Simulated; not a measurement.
# H2S (hydrogen sulfide): levels of theory compared

Wanted: a comparison of 6 runs (B2PLYP/3-21G, wB97M-V/3-21G, SVWN5/6-31G*, wB97X/6-31G*, CCSDT/3-21G, CCSDTQ/3-21G) of H2S (hydrogen sulfide). 

The results are computed with an electronic-structure code.

56 further runs of the same task are left out: 2 that didn't finish, 54 set aside as unsound or not needed.

**What is known from experiment.**

For the gas, Raman spectroscopy puts the symmetric stretch ν₁ at 2602 cm⁻¹ at room temperature, in a natural fluid inclusion that also holds CH₄, CO₂ and N₂ [3]. Infrared absorption of H₂S diluted in SF₆ has its characteristic peak at 2625 cm⁻¹ [2]. The first is assigned to ν₁ but lies roughly 10 cm⁻¹ below the value of the isolated molecule, as expected for a dense gas mixture. The second is a maximum within the rotational structure, not a band origin, and does not separate the symmetric from the antisymmetric stretch.

In ice at 10 K, H₂S formed from SO₂ and H atoms absorbs at 2559 cm⁻¹ [1]. A small band at 1860 cm⁻¹ in the deuterium experiment is assigned to the D–S stretch of solid D₂S [1]. Both belong to molecules with neighbours, which lower the stretching frequency, so the gas values suit a free-molecule calculation better. Harmonic S–H frequencies should be expected roughly 4% above the measured fundamentals.

Photofragment excitation of jet-cooled H₂S in argon gives a single rovibronic line, 0₀₀–1₁₀ (upper–lower), at 71877.7 cm⁻¹, and a feature dominated by 1₁₀–0₀₀ at 71916.5 cm⁻¹ [4]. The rotationless band origin lies between them. These lines test energy differences between specific levels, not a vertical excitation energy.

Sources

[1] "Chemical pathways of SO2 with hydrogen atoms on interstellar ice analogues" (2024, arXiv:2411.09129)
[2] "Electrochemical and Infrared Absorption Spectroscopy Detection of SF6 Decomposition Products" (2017, doi:10.3390/s17112627)
[3] "Phase transitions in natural C-O-H-N-S fluid inclusions - implications for gas mixtures and the behavior of solid H2S at low temperatures" (2021, doi:10.1038/s41467-021-27269-6)
[4] "Rotational and nuclear-spin level dependent photodissociation dynamics of H2S" (2021, doi:10.1038/s41467-021-24782-6)

The runs below aren't set against these values.

## 1. The structure to begin with

The species is H2S (3 atoms), meant as a singlet with charge 0. As SMILES, `S`. The H3–S1 distance was set to 3.353 Å, away from the relaxed value. At this shape a bond of the SMILES string is far longer than usual.

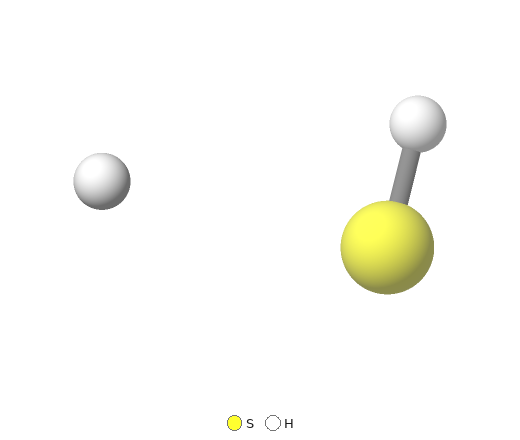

Viewed from a chosen angle; sulfur yellow, hydrogen white.

## 2. The energy at B2PLYP/3-21G (run 1)

Input file run.yaml:

```yaml
basis:
  gaussian:
    orbitals: 3-21G.json
crystal:
  periodic: [false, false, false]
  atoms:
    - symbol: S
      position_ang: [2.128878, 0.374161, 1.219217]
    - symbol: H
      position_ang: [1.731278, 1.652461, 1.137717]
    - symbol: H
      position_ang: [-0.593400, -0.717100, -0.406300]
hamiltonian:
  xc: {name: B2PLYP}
correlation:
  frozen_orbitals: {H: 0, S: 5}
accuracy: high
```

The basis set 3-21G is read from a file made from the Basis Set Exchange's data (not shown).

On the command line:

```sh
$ dft run run.yaml --threads 1 --pin off --max-ram 2610MiB --events-out events.jsonl --progress --plain --runs-dir runs
```

The program printed:

```text
Warning: RAYON_NUM_THREADS=1 ignored (pool sized by the plan → 1); use --threads N
Functional definition: B2PLYP
  name "B2PLYP"
  parameter a = 0.53
  parameter c = 0.27
  exchange = (1 - a)*b88_x + a*exact_x
  correlation = (1 - c)*lyp_c + c*(mp2_os + mp2_ss)
303 factors; integrals over basis functions are off by at most 3.6e-9 eV
mean field evaluation 1: about -10797.0008 eV, gradient 2.3e1 eV
mean field evaluation 2: about -10796.9982 eV, gradient 2.3e1 eV
mean field evaluation 4: about -10792.7500 eV, gradient 2.7e1 eV
mean field evaluation 8: about -10802.8047 eV, gradient 1.9e-1 eV
mean field evaluation 16: about -10801.9207 eV, gradient 7.4e0 eV
mean field -10802.80496386 eV, -396.9957600175 hartree, gradient 3.7e-8 eV, S^2 0.000000; 2 other end points of the search recorded, 0 dependent functions left out; unrestricted orbitals would lower it
5 core orbitals not correlated: weight in the atoms' cores, before any rotation towards them, 1.000 or more for the frozen orbitals, at most 0.000 for the correlated occupied ones
reference -10802.80498090 eV, -396.9957606440 hartree; 4, 4 occupied and 8, 8 virtual orbitals, 303 factors
second order -5.90064023 eV of doubles, -0.00000000 eV of singles
Total energy: -10804.39815377 eV, -397.0543086668 hartree
```

Run time: 0.87 s. Hardware: 1 thread of Arm Neoverse V1, shared host.

## 3. A single-point energy at wB97M-V/3-21G (run 2)

Input file in.yaml:

```yaml
crystal:
  periodic: [false, false, false]
  atoms:
    - {symbol: S, position_ang: [2.128878, 0.374161, 1.219217]}
    - {symbol: H, position_ang: [1.731278, 1.652461, 1.137717]}
    - {symbol: H, position_ang: [-0.593400, -0.717100, -0.406300]}
basis:
  gaussian:
    orbitals: 3-21G.json
accuracy: high
hamiltonian:
  xc: {name: wB97M-V}
```

The basis set 3-21G is read from a file made from the Basis Set Exchange's data (not shown).

On the command line:

```sh
$ dft run in.yaml --threads 1 --pin off --max-ram 2610MiB --events-out events.jsonl --progress --plain --runs-dir runs
```

The program printed (excerpt; [...] marks lines left out):

```text
Warning: RAYON_NUM_THREADS=1 ignored (pool sized by the plan → 1); use --threads N
Functional definition: wB97M-V
  name "wB97M-V"
[...]
  gx(w, u) = 1 - cx + cx01*u + cx10*w
  gss(w, u) = css00 + css04*u^4 + css10*w + css20*w^2 + css43*w^4*u^3
  gos(w, u) = cos00 + cos10*w + (cos20 + cos21*u)*w^2 + (cos60 + cos61*u)*w^6
[...]
      + integral(e_c_pw_mod_opposite_spin*gos(b97_w_opposite, b97_u_opposite)) + vv10(b, c)
303 factors; integrals over basis functions are off by at most 3.6e-9 eV
126 factors; integrals over basis functions are off by at most 1.7e-9 eV
[...]
mean field -10807.12016891 eV, -397.1543408782 hartree, gradient 5.7e-8 eV, S^2 0.000000; 1 other end points of the search recorded, 0 dependent functions left out
reference -10807.12017134 eV, -397.1543409678 hartree; 9, 9 occupied and 8, 8 virtual orbitals, 303 factors
Total energy: -10807.12017134 eV, -397.1543409678 hartree
```

Wall time 7.8 s (1 thread of Arm Neoverse V1, shared host); peak memory 0.18 GiB.

## 4. A single-point energy at SVWN5/6-31G(d) (spherical functions) (run 3)

Input file molecule.yaml:

```yaml
crystal:
  periodic: [false, false, false]
  atoms:
    - {symbol: S, position_ang: [2.128878, 0.374161, 1.219217]}
    - {symbol: H, position_ang: [1.731278, 1.652461, 1.137717]}
    - {symbol: H, position_ang: [-0.593400, -0.717100, -0.406300]}
basis:
  gaussian:
    orbitals: 6-31G_st_-spherical.json
total_charge: 0
hamiltonian:
  xc: {name: SVWN5}
accuracy: high
```

The basis set 6-31G* is read from a file made from the Basis Set Exchange's data (not shown).

On the command line:

```sh
$ dft run molecule.yaml --threads 1 --pin off --max-ram 2610MiB --events-out events.jsonl --progress --plain --runs-dir runs
```

The program printed:

```text
Warning: RAYON_NUM_THREADS=1 ignored (pool sized by the plan → 1); use --threads N
Functional definition: SVWN5
  name "SVWN5"
  exchange = slater_x
  correlation = vwn5_c
369 factors; integrals over basis functions are off by at most 5.0e-9 eV
mean field evaluation 1: about -10816.5254 eV, gradient 2.8e1 eV
mean field evaluation 2: about -10800.6497 eV, gradient 6.3e1 eV
mean field evaluation 4: about -10818.9322 eV, gradient 1.9e1 eV
mean field evaluation 8: about -10818.1132 eV, gradient 2.1e1 eV
mean field evaluation 16: about -10824.1374 eV, gradient 2.4e-5 eV
mean field -10824.13742650 eV, -397.7797135601 hartree, gradient 1.7e-8 eV, S^2 0.000000; 1 other end points of the search recorded, 0 dependent functions left out
reference -10824.13742862 eV, -397.7797136379 hartree; 9, 9 occupied and 13, 13 virtual orbitals, 369 factors
Total energy: -10824.13742862 eV, -397.7797136379 hartree
```

Wall time 0.65 s (1 thread of Arm Neoverse V1, shared host).

Runs 4 to 5 aren't shown in full; the table further down has their settings and results.

## 5. A single-point energy at CCSDTQ/3-21G (run 6)

molecule.yaml, as its differences from that of step 4:

```diff
@@ -7,7 +7,5 @@
 basis:
-  gaussian:
-    orbitals: 6-31G_st_-spherical.json
-total_charge: 0
-hamiltonian:
-  xc: {name: SVWN5}
+  gaussian: {orbitals: 3-21G.json}
+correlation: {method: ccsdtq, frozen_orbitals: {H: 0, S: 5}}
 accuracy: high
+scf: {omitted_lower_state_checks: [cluster_reference, increment]}
```

The basis set 3-21G is read from a file made from the Basis Set Exchange's data (not shown).

On the command line:

```sh
$ dft run molecule.yaml --threads 1 --pin off --max-ram 2610MiB --events-out events.jsonl --progress --plain --runs-dir runs
```

The program printed (excerpt; [...] marks lines left out):

```text
Warning: RAYON_NUM_THREADS=1 ignored (pool sized by the plan → 1); use --threads N
Functional definition: HF
  name "HF"
[...]
303 factors; integrals over basis functions are off by at most 3.6e-9 eV
[...]
mean field -10788.40765277 eV, -396.4666685939 hartree, gradient 3.5e-8 eV, S^2 0.000000; 2 other end points of the search recorded, 0 dependent functions left out; unrestricted orbitals would lower it
5 core orbitals not correlated: weight in the atoms' cores, before any rotation towards them, 1.000 or more for the frozen orbitals, at most 0.000 for the correlated occupied ones
reference -10788.40765277 eV, -396.4666685939 hartree; 4, 4 occupied and 8, 8 virtual orbitals, 303 factors
second order -3.69877473 eV of doubles, -0.00000000 eV of singles
cycle   1  -3.05640637 eV  change   -9.9e-1 eV  update   1.4e-1
[...]
cycle  30  -5.52120352 eV  change   5.5e-10 eV  update  2.3e-10
WARN: these amplitudes may be one of several solutions (largest doubles amplitude 0.81, level shift 8.64 eV)
Total energy: -10793.92885629 eV, -396.6695690809 hartree
Checks for a lower state left out: cluster_reference, increment
```

Wall time 2.9 s (1 thread of Arm Neoverse V1, shared host); peak memory 0.11 GiB.

## 6. Overview of the runs

```tsv
run	level	frozen core orbitals	energy (Eh)	wall time
1	B2PLYP/3-21G	5	-397.054309	0.87 s
2	wB97M-V/3-21G	–	-397.154341	7.8 s
3	SVWN5/6-31G* (spherical functions)	–	-397.779714	0.65 s
4	wB97X/6-31G* (spherical functions)	–	-399.128510	3.6 s
5	CCSDT/3-21G	5	-396.669367	0.41 s
6	CCSDTQ/3-21G	5	-396.669569	2.9 s
```

## 7. Results

| quantity | value |
| --- | --- |
| run 6: total energy | -396.66957 Eh |
| run 6: correlation energy (5 core orbitals frozen) | -202.9 mEh |
| run 6: T1 diagnostic | 0.037 |

What this shows: Totals of different functionals can't be ranked against each other. In runs 1, 5, 6 the log says that unrestricted orbitals would lower the reference, so the values rest on an unstable closed-shell determinant (other closed-shell runs at this shape may share the fault). In runs 1, 2, 3, 4 a closed-shell determinant meets a far-stretched bond, which it describes badly. All runs together took 16 s, the longest 7.8 s.
